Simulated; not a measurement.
## Charge state 0 of In_Ga in GaN (P6_3mc)

How does the lattice of GaN (P6_3mc) respond to In_Ga at charge 0, and which states lie at the filling edge? The model is a cell of 72 host atoms with 1 Ga taken out and 1 In put in.

Main program and level: unnamed code; plane-wave PAW DFT, r2SCAN; relaxation and single points of a defect supercell.

### Step 1. The structure

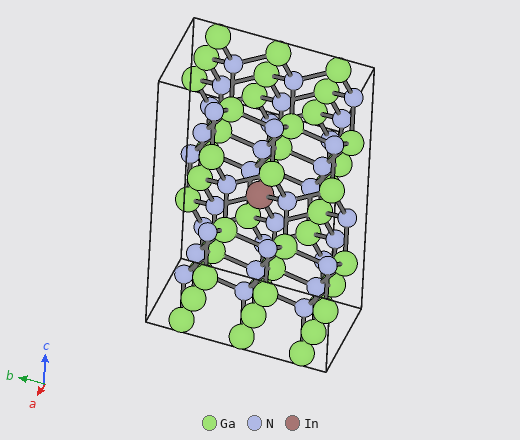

The cell as given, from a free direction (gallium green, nitrogen light blue, indium brown). Some periodic images of atoms are drawn too.

The cell holds 72 atoms: 35 Ga, 36 N and 1 In. Cell: a = 9.550 Å, b = 9.550 Å, c = 10.368 Å, α = 90.0°, β = 90.0°, γ = 120.0°. It derives from GaN (space group P6_3mc). Nearest the centre at fractional (0.444, 0.556, 0.500): In34 at 0.00 Å, N11 at 1.95 Å, N43 at 1.95 Å, N35 at 1.95 Å, N40 at 1.95 Å, Ga9 at 3.18 Å, Ga13 at 3.18 Å, Ga41 at 3.18 Å.

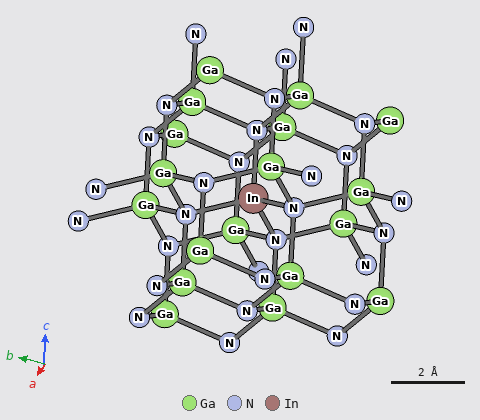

The atoms within 5 Å of the centre.

Structure file:

```xyz
72
Lattice="9.5498 0.0000 0.0000 -4.7749 8.2704 0.0000 0.0000 0.0000 10.3677" Properties=species:S:1:pos:R:3 pbc="T T T"
Ga    1.5916    0.9189    2.5873
Ga    0.0000    1.8379    5.1792
N     1.5916    0.9189    4.5405
N     0.0000    1.8379    1.9486
Ga    1.5916    0.9189    7.7711
Ga    0.0000    1.8379   10.3630
N     1.5916    0.9189    9.7243
N     0.0000    1.8379    7.1324
Ga    0.0000    3.6757    2.5873
Ga   -1.5916    4.5947    5.1792
N     0.0000    3.6757    4.5405
N    -1.5916    4.5947    1.9486
Ga    0.0000    3.6757    7.7711
Ga   -1.5916    4.5947   10.3630
N     0.0000    3.6757    9.7243
N    -1.5916    4.5947    7.1324
Ga   -1.5916    6.4325    2.5873
Ga   -3.1833    7.3515    5.1792
N    -1.5916    6.4325    4.5405
N    -3.1833    7.3515    1.9486
Ga   -1.5916    6.4325    7.7711
Ga   -3.1833    7.3515   10.3630
N    -1.5916    6.4325    9.7243
N    -3.1833    7.3515    7.1324
Ga    4.7749    0.9189    2.5873
Ga    3.1833    1.8379    5.1792
N     4.7749    0.9189    4.5405
N     3.1833    1.8379    1.9486
Ga    4.7749    0.9189    7.7711
Ga    3.1833    1.8379   10.3630
N     4.7749    0.9189    9.7243
N     3.1833    1.8379    7.1324
Ga    3.1833    3.6757    2.5873
In    1.5916    4.5947    5.1792
N     3.1833    3.6757    4.5405
N     1.5916    4.5947    1.9486
Ga    3.1833    3.6757    7.7711
Ga    1.5916    4.5947   10.3630
N     3.1833    3.6757    9.7243
N     1.5916    4.5947    7.1324
Ga    1.5916    6.4325    2.5873
Ga    0.0000    7.3515    5.1792
N     1.5916    6.4325    4.5405
N     0.0000    7.3515    1.9486
Ga    1.5916    6.4325    7.7711
Ga    0.0000    7.3515   10.3630
N     1.5916    6.4325    9.7243
N     0.0000    7.3515    7.1324
Ga    7.9582    0.9189    2.5873
Ga    6.3665    1.8379    5.1792
N     7.9582    0.9189    4.5405
N     6.3665    1.8379    1.9486
Ga    7.9582    0.9189    7.7711
Ga    6.3665    1.8379   10.3630
N     7.9582    0.9189    9.7243
N     6.3665    1.8379    7.1324
Ga    6.3665    3.6757    2.5873
Ga    4.7749    4.5947    5.1792
N     6.3665    3.6757    4.5405
N     4.7749    4.5947    1.9486
Ga    6.3665    3.6757    7.7711
Ga    4.7749    4.5947   10.3630
N     6.3665    3.6757    9.7243
N     4.7749    4.5947    7.1324
Ga    4.7749    6.4325    2.5873
Ga    3.1833    7.3515    5.1792
N     4.7749    6.4325    4.5405
N     3.1833    7.3515    1.9486
Ga    4.7749    6.4325    7.7711
Ga    3.1833    7.3515   10.3630
N     4.7749    6.4325    9.7243
N     3.1833    7.3515    7.1324
```

Screening for the image-charge correction: ε∞ = (5.83, 5.83, 6.02), ε0 = (10.10, 10.10, 11.19), computed on the host (DFPT, PBEsol, on the r2SCAN cell), and a cell off the functional's own equilibrium shifts the ionic part.

The cell's shortest repeat is 9.5 Å.

### Step 2. Geometry, r2SCAN

Each atom starts 0.05 Å or so off its site in a random direction: a symmetric start keeps its symmetry, and would miss off-centre moves and Jahn–Teller distortions. Forces are taken at one point at (¼, ¼, ¼).

Contents of q0.relax/input.yaml:

```yaml
crystal:
  lattice:
    - [3.18327254, 0.0, 0.0]
    - [-1.59163627, 2.75679489, 0.0]
    - [0.0, 0.0, 5.18383161]
  atoms:
    - { symbol: Ga, position: [0.66666667, 0.33333333, 0.49910624] }
    - { symbol: Ga, position: [0.33333333, 0.66666667, 0.99910624] }
    - { symbol: "N", position: [0.66666667, 0.33333333, 0.87589376] }
    - { symbol: "N", position: [0.33333333, 0.66666667, 0.37589376] }
  supercell: [3, 3, 2]
  defects: [{ substitution: { at: 33, symbol: In } }]
basis:
  ecutwfc: 500
  xc_grid: 2
hamiltonian:
  xc: r2scan
  pseudopotentials: { kind: paw, paw: { folder: soft_1 } }
kpoints:
  mp_grid: { grid: [1, 1, 1], shift: [0.25, 0.25, 0.25] }
scf:
  occupations: { method: fixed }
  max_iter: 60
output:
  forces: true
  charged_corrections: { epsilon: [5.83, 5.83, 6.02], static_epsilon: [10.1, 10.1, 11.19] }
relax:
  f_tol: 0.02
  max_steps: 80
  random_displacement: { amplitude: 0.05, seed: 99 }
checkpoint:
  write: "../q0.relax.run"
  compress: false
  write_wavefunctions: true
  write_every: 100000
```

Launch:

```bash
dft run input.yaml --threads 8 --pin off --max-ram 15073MiB --backend cpu --events-out ev --progress --plain --runs-dir out
```

Numbers of over 12 decimals in the logs are rounded to 6 here.

Log:

```text
[... repeated set-up lines and file paths are left out, and long positions are rounded to six places ...]
Engine: dft, aarch64-unknown-linux-gnu
Pseudopotentials: kind: paw
Pseudopotential: Ga, paw, valence charge 13, recommended cutoff 500 eV (meta_gga), soft_1/Ga.paw
Pseudopotential: N, paw, valence charge 5, recommended cutoff 500 eV (meta_gga), soft_1/N.paw
Pseudopotential: In, paw, valence charge 13, recommended cutoff 500 eV (meta_gga), soft_1/In.paw
Functional definition: r2SCAN
  parameter k0 = 0.174
  parameter k1 = 0.065
  parameter a1 = 4.9479
  exchange = r2scan_x(k0 = k0, k1 = k1, a1 = a1)
  correlation = r2scan_c
Crystal: 72 atoms, lattice volume = 818.845 Å³
Basis set: ecut = 500 eV, 20899 PW (Γ), exchange–correlation on 144×144×160 points (8 copies of the dense FFT grid, shifted against one another)
Bands: 396, of which v1, the nominal top of the filled ones, is band 324 counted from 1 (323 counted from 0)
Symmetry: 1 space group operations
k-points: 1
Non-local potential: Ga, projectors of the file, l = 0: 2, l = 1: 2, l = 2: 3, l = 3: 1
Non-local potential: N, projectors of the file, l = 0: 2, l = 1: 2, l = 2: 1
Non-local potential: In, projectors of the file, l = 0: 2, l = 1: 2, l = 2: 2, l = 3: 1
PAW form: soft (Blöchl's): semilocal exchange-correlation on the pseudo side does not see the compensation charge
PAW frozen core: Ga, regenerated for the run's functional (the file was generated under x = pbe(κ = 0.804, μ = 0.219515), c = pbe(β = 0.066725))
PAW frozen core: N, regenerated for the run's functional (the file was generated under x = pbe(κ = 0.804, μ = 0.219515), c = pbe(β = 0.066725))
PAW frozen core: In, regenerated for the run's functional (the file was generated under x = pbe(κ = 0.804, μ = 0.219515), c = pbe(β = 0.066725))
PAW one-centre angular grid: Ga, 590 points (default); XC on 160 Gauss nodes
PAW one-centre angular grid: N, 302 points (default); XC on 160 Gauss nodes
PAW one-centre angular grid: In, 590 points (default); XC on 160 Gauss nodes
Initial density: superposition of atomic densities (chi_scale 0.1, normalization cell, long waves kept (reshape's long-wave potential 0.05 eV rms))
Initial wavefunctions: pseudopotential atomic-orbital guess
Functional: x = r2scan, c = r2scan; τ floored in thin density (d = 2e-4 eV/Å³)
SCF iter   1: F=—  HF=-152185.860020 eV  |F-HF|=—  |Δ(HF+E_count)|=         —  Δρ=1.16e-1  dr2=8.96e1  dr2_τ=1.06e1  ethr=3.10e-3  ⟨swp⟩=4.0  Hψ=1043  notcnv=0  defer=67
preconditioner: auto → Resta (q_TF=auto, 2.624 Å⁻¹)  ε∞=4.4  [insulator: Δε(μ)=4.446 eV  Ē_g=17.887 eV  n_scr=236 (ndim 8)  ℏωp=33.0 eV  f_vac=0.000  ε∞_Penn≈4.4]
SCF iter   2: F=—  HF=-152167.174885 eV  |F-HF|=—  |Δ(HF+E_count)|=    1.87e1  Δρ=5.13e-2  dr2=1.21e1  dr2_τ=1.35e0  ethr=3.10e-3  ⟨swp⟩=3.0  Hψ=764  notcnv=0  defer=70
SCF iter   3: F=—  HF=-152168.591416 eV  |F-HF|=—  |Δ(HF+E_count)|=    1.42e0  Δρ=1.78e-2  dr2=1.97e0  dr2_τ=1.34e-1  ethr=1.87e-3  ⟨swp⟩=2.0  Hψ=333  notcnv=0  defer=69
SCF iter   4: F=—  HF=-152168.510647 eV  |F-HF|=—  |Δ(HF+E_count)|=   8.08e-2  Δρ=3.37e-3  dr2=6.91e-2  dr2_τ=4.29e-3  ethr=3.04e-4  ⟨swp⟩=2.0  Hψ=439  notcnv=0  defer=70
SCF iter   5: F=—  HF=-152168.562218 eV  |F-HF|=—  |Δ(HF+E_count)|=   5.16e-2  Δρ=2.31e-3  dr2=2.73e-2  dr2_τ=1.28e-3  ethr=1.07e-5  ⟨swp⟩=3.0  Hψ=656  notcnv=0  defer=70
SCF iter   6: F=—  HF=-152168.540207 eV  |F-HF|=—  |Δ(HF+E_count)|=   2.20e-2  Δρ=3.64e-4  dr2=1.26e-3  dr2_τ=5.46e-5  ethr=4.22e-6  ⟨swp⟩=2.0  Hψ=655  notcnv=0  defer=70
SCF iter   7: F=—  HF=-152168.540994 eV  |F-HF|=—  |Δ(HF+E_count)|=   7.87e-4  Δρ=1.27e-4  dr2=1.25e-4  dr2_τ=1.31e-5  ethr=1.95e-7  ⟨swp⟩=2.0  Hψ=710  notcnv=0  defer=69
SCF iter   8: F=—  HF=-152168.541026 eV  |F-HF|=—  |Δ(HF+E_count)|=   3.20e-5  Δρ=5.89e-5  dr2=2.80e-5  dr2_τ=2.93e-6  ethr=1.93e-8  ⟨swp⟩=2.0  Hψ=654  notcnv=0  defer=69
SCF iter   9: F=-152168.541024 eV  HF=-152168.541025 eV  |F-HF|=9.39e-7  |Δ(HF+E_count)|=   8.03e-7  Δρ=1.74e-5  dr2=2.39e-6  dr2_τ=2.76e-7  ethr=1.54e-9  ⟨swp⟩=4.0  Hψ=1156  notcnv=0
SCF 1 converged in 9 iterations: F = -152168.541024 eV  dr2 = 2.39e-6
  greatest PAW one-centre occupation: 0.994 electrons in one spin orbital (limit 2), on the Ga atom at site 65 (counted from 0), in its partial waves of l = 2
relax step   1: F+E_penalty+E_count = -152168.54102425 eV  Δ(F+E_penalty+E_count) = +0.000e0 eV  max|allowed force component| = 5.696e0 eV/Å  Δτ_max = 0.0000 Å  (9 SCF iters, dr2 threshold 1.00e-5 eV, accepted)
[... the SCF cycles and remarks between the steps are left out from here to the last step ...]
relax step   2: F+E_penalty+E_count = -152171.18647435 eV  Δ(F+E_penalty+E_count) = -2.645e0 eV  max|allowed force component| = 1.411e0 eV/Å  Δτ_max = 0.1788 Å  (6 SCF iters, dr2 threshold 1.00e-4 eV, accepted)
relax step   3: F+E_penalty+E_count = -152171.67995773 eV  Δ(F+E_penalty+E_count) = -4.935e-1 eV  max|allowed force component| = 1.459e-1 eV/Å  Δτ_max = 0.0586 Å  (6 SCF iters, dr2 threshold 1.00e-4 eV, accepted)
relax step   4: F+E_penalty+E_count = -152171.68588312 eV  Δ(F+E_penalty+E_count) = -5.925e-3 eV  max|allowed force component| = 4.785e-2 eV/Å  Δτ_max = 0.0121 Å  (6 SCF iters, dr2 threshold 1.33e-6 eV, accepted)
relax step   5: F+E_penalty+E_count = -152171.68520339 eV  Δ(F+E_penalty+E_count) = +6.797e-4 eV  max|allowed force component| = 4.282e-2 eV/Å  Δτ_max = 0.0113 Å  (6 SCF iters, rejected (line search))
SCF iter   1: F=—  HF=-152171.683529 eV  |F-HF|=—  |Δ(HF+E_count)|=         —  Δρ=8.42e-4  dr2=2.03e-3  dr2_τ=8.17e-3  ethr=3.20e-6  ⟨swp⟩=5.0  Hψ=897  notcnv=0  defer=70
SCF iter   2: F=—  HF=-152171.685777 eV  |F-HF|=—  |Δ(HF+E_count)|=   2.25e-3  Δρ=4.41e-4  dr2=5.62e-4  dr2_τ=1.06e-5  ethr=3.13e-7  ⟨swp⟩=2.0  Hψ=758  notcnv=0  defer=70
SCF iter   3: F=—  HF=-152171.685818 eV  |F-HF|=—  |Δ(HF+E_count)|=   4.11e-5  Δρ=6.85e-5  dr2=2.92e-5  dr2_τ=3.94e-6  ethr=8.68e-8  ⟨swp⟩=2.0  Hψ=648  notcnv=0  defer=66
SCF iter   4: F=—  HF=-152171.686347 eV  |F-HF|=—  |Δ(HF+E_count)|=   5.29e-4  Δρ=3.32e-5  dr2=8.42e-6  dr2_τ=1.31e-6  ethr=4.50e-9  ⟨swp⟩=2.0  Hψ=654  notcnv=0  defer=66
SCF iter   5: F=—  HF=-152171.686346 eV  |F-HF|=—  |Δ(HF+E_count)|=   4.93e-7  Δρ=1.06e-5  dr2=7.93e-7  dr2_τ=6.53e-8  ethr=1.30e-9  ⟨swp⟩=2.0  Hψ=653  notcnv=0  defer=66
SCF iter   6: F=-152171.686347 eV  HF=-152171.686347 eV  |F-HF|=9.08e-9  |Δ(HF+E_count)|=   2.25e-7  Δρ=2.30e-6  dr2=2.76e-8  dr2_τ=1.54e-9  ethr=1.54e-11  ⟨swp⟩=2.0  Hψ=1372  notcnv=0
SCF 6 converged in 6 iterations: F = -152171.686347 eV  dr2 = 2.76e-8
relax step   6: F+E_penalty+E_count = -152171.68634670 eV  Δ(F+E_penalty+E_count) = -4.636e-4 eV  max|allowed force component| = 3.743e-3 eV/Å  Δτ_max = 0.0039 Å  (6 SCF iters, accepted)
NSCF: frozen V_eff on 1 k-points
the band table was solved once a step of the walk had ended and its energy, with any forces and stress, was formed, with the checks that follow a solve (1506 applications of the Hamiltonian). They found nothing against the state; [...]
iter 1 solved again at ethr=4.26e-12 eV; its pass at ethr=3.10e-3 eV (dr2=2.76e-8 eV) is discarded
SCF iter   1: F=—  HF=-152171.686347 eV  |F-HF|=—  |Δ(HF+E_count)|=         —  Δρ=2.30e-6  dr2=2.75e-8  dr2_τ=1.55e-9  ethr=4.26e-12  ⟨swp⟩=3.0  Hψ=1432  notcnv=0
SCF iter   2: F=-152171.686347 eV  HF=-152171.686347 eV  |F-HF|=1.20e-8  |Δ(HF+E_count)|=   1.45e-8  Δρ=1.37e-6  dr2=9.83e-9  dr2_τ=3.06e-10  ethr=4.25e-12  ⟨swp⟩=3.0  Hψ=1047  notcnv=0
SCF 7 converged in 2 iterations: F = -152171.686347 eV  dr2 = 9.83e-9
NSCF: frozen V_eff on 1 k-points
the band table was solved once a step of the walk had ended and its energy, with any forces and stress, was formed, with the checks that follow a solve (1130 applications of the Hamiltonian). They found nothing against the state; [...]
SCF converged after 2 iterations
Free energy (F): -152171.686347 eV
Harris-Foulkes:  -152171.686347 eV  (|F-HF|=1.20e-8)
Internal energy: -152171.686347 eV  (E = F + TS)
E sigma→0 (E₀):  -152171.686347 eV
Fermi energy:    9.311309 eV
--- Per-component energies (eV) ---
  E_band       = -454.076320
  E_kinetic    = 8776.280767
  E_local      = -50576.921615  (includes V_loc(G=0)·N_el)
  E_nonlocal   = -1490.881496
  E_hartree    = 31891.555613
  E_xc         = -4249.506450
  E_vxc        = -5084.062356  (∫ρ·V_xc dr)
  E_paw        = -79320.233623  (= ΣΔE_a)
  E_vpaw       = -16139.985025  (= ΣTr[D̂ρ^β])
  E_aug_tail   = 0.000723  (compensation charges beyond the density's cutoff)
  E_vtau       = 278.382299  (kinetic-family band-sum trace: ∫τ·v_τ [+ j·A + Jᵃ·Aᵃ] dr)
  E_ewald      = -57179.024195
  E_core_change = -22.956070  (= ΣΔE_core)
  E_smearing   = -0.000000  (= −TS)
  E_closure    = 0.000000  (closes the sum)
  Σ components = -152171.686347   (vs F -152171.686347, Δ=0.00e0)
--- Forces (eV/Å), atoms counted from 1 ---
  atom   1  Ga    -0.00096450     0.00046868    -0.00010461
  atom   2  Ga    -0.00095214     0.00230986    -0.00026833
  [... 6 atoms left out ...]
  atom   9  Ga     0.00069560    -0.00061970     0.00156793
  [... 1 atom left out ...]
  atom  11  N     -0.00100440     0.00161246     0.00018388
  [... 1 atom left out ...]
  atom  13  Ga     0.00221305     0.00149418     0.00065478
  [... 19 atoms left out ...]
  atom  33  Ga    -0.00077888    -0.00018199     0.00343702
  atom  34  In     0.00047986     0.00008501     0.00082108
  atom  35  N      0.00177872     0.00072389     0.00034773
  [... 4 atoms left out ...]
  atom  40  N     -0.00049738     0.00027086     0.00015643
  atom  41  Ga     0.00007198    -0.00052752    -0.00065025
  [... 1 atom left out ...]
  atom  43  N     -0.00172285    -0.00172701     0.00067218
  [... 1 atom left out ...]
  atom  45  Ga    -0.00004063    -0.00089573     0.00003966
  [... 27 atoms left out ...]
  max |Σ_I F_I| component: 7.94e-3 eV/Å
--- Band table (eV) ---
  k-point 0: bands = ["-7.0133", "-6.8108", "-6.7890", "-6.7236", [... 388 left out ...] "18.7125", "18.7543", "18.8052", "19.0476"]
--- Relaxed structure (6 steps of the walk, 5 accepted, 0 SCFs on fresh bases) ---
  F+E_penalty+E_count = -152171.68634670 eV   max|allowed force component| = 3.743e-3 eV/Å
  atoms:
    - { symbol: Ga, position: [0.222566, 0.111233, 0.249830] }
    - { symbol: Ga, position: [0.108143, 0.220287, 0.499828] }
    [... 6 atoms left out ...]
    - { symbol: Ga, position: [0.219362, 0.443045, 0.246787] }
    [... 1 atom left out ...]
    - { symbol: N, position: [0.204710, 0.436011, 0.432925] }
    [... 1 atom left out ...]
    - { symbol: Ga, position: [0.220402, 0.443590, 0.753834] }
    [... 19 atoms left out ...]
    - { symbol: Ga, position: [0.557513, 0.443198, 0.246818] }
    - { symbol: In, position: [0.444123, 0.556558, 0.499673] }
    - { symbol: N, position: [0.563798, 0.436861, 0.433003] }
    [... 4 atoms left out ...]
    - { symbol: N, position: [0.444800, 0.555837, 0.703400] }
    - { symbol: Ga, position: [0.557656, 0.781336, 0.246801] }
    [... 1 atom left out ...]
    - { symbol: N, position: [0.564631, 0.795959, 0.432921] }
    [... 1 atom left out ...]
    - { symbol: Ga, position: [0.557076, 0.780266, 0.753835] }
    [... 27 atoms left out ...]
```

Elapsed: 1.9 min, on 8 threads of Arm Neoverse V1, shared host; peak memory 2.9 GiB.

Relaxation path:

```csv
step,energy less that of the first step (eV),largest force component (eV/Å)
1,0.0000,5.6960
2,-2.6454,1.4111
3,-3.1389,0.1459
4,-3.1449,0.0479
5,-3.1442,0.0428
6,-3.1453,0.0037
```

Relaxation step 5 was tried and not accepted.

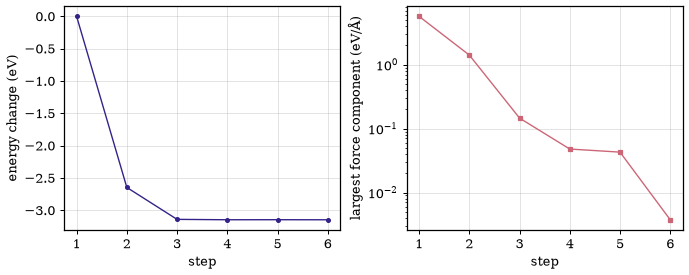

Energy and largest force along the relaxation.

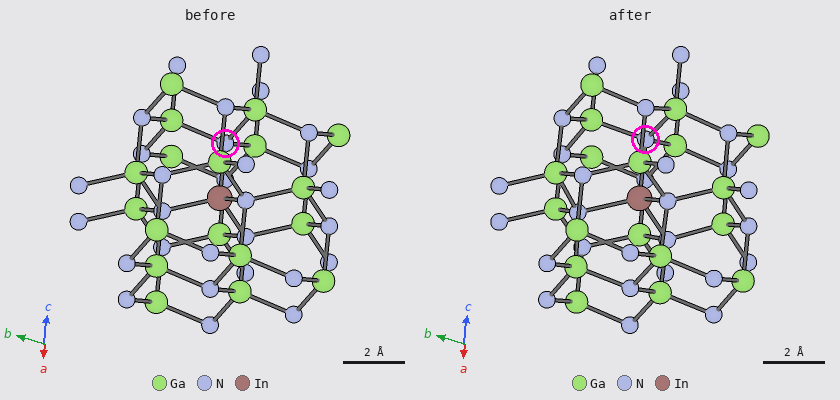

Before and after: the atoms that start within 5 Å of the centre. N40, which moves most, is ringed if it is among them.

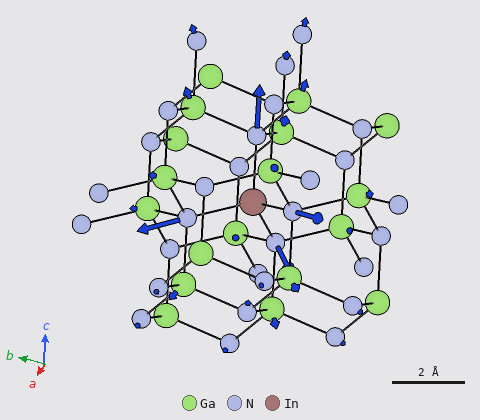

Displacements in the relaxation from the typed sites near the centre, exaggerated, the mean shift taken out; the longest in the cell stands for 0.16 Å.

The atoms that moved most (Å, from the sites as typed, ahead of the random displacement, the mean shift of all atoms taken out):

```csv
atom,dx,dy,dz,length
N40,0.002,-0.002,0.157,0.157
N11,-0.127,-0.074,-0.055,0.157
N43,0.000,0.146,-0.055,0.157
N35,0.115,-0.067,-0.054,0.144
Ga37,0.018,-0.010,0.040,0.045
Ga13,-0.013,-0.011,0.041,0.045
Ga45,0.003,0.017,0.041,0.045
Ga33,0.025,-0.014,-0.031,0.043
```

The largest force component ends at 0.0037 eV/Å, within the tolerance of 0.02 eV/Å. The energy fell by 3.15 eV, counted from the randomly displaced start.

Neighbours of In34 at the end:

```csv
atom,distance (Å)
N35,2.097
N43,2.097
N11,2.098
N40,2.112
Ga10,3.204
Ga42,3.205
N36,3.209
Ga66,3.210
Ga2,3.210
Ga26,3.212
Ga58,3.212
Ga41,3.214
Ga9,3.214
Ga45,3.220
Ga13,3.220
Ga33,3.223
```

[end of part 1 of 2]

[Logs are printed without paths, hosts, clocks, repeated set-up lines and the standing remarks that a program may print on its own settings, such as how far it seeks lower states.]

[Hosts, paths, dates, database ids (printed as entryN), source tags and the programs' standing remarks are cut or masked in the printed files.]

[A defect's name tells the site on which it was built; relaxed atoms can leave that site.]

[For some hosts the program warned that the k-mesh of the response run may be too coarse for force constants and the static dielectric constant; such warnings are not shown here.]
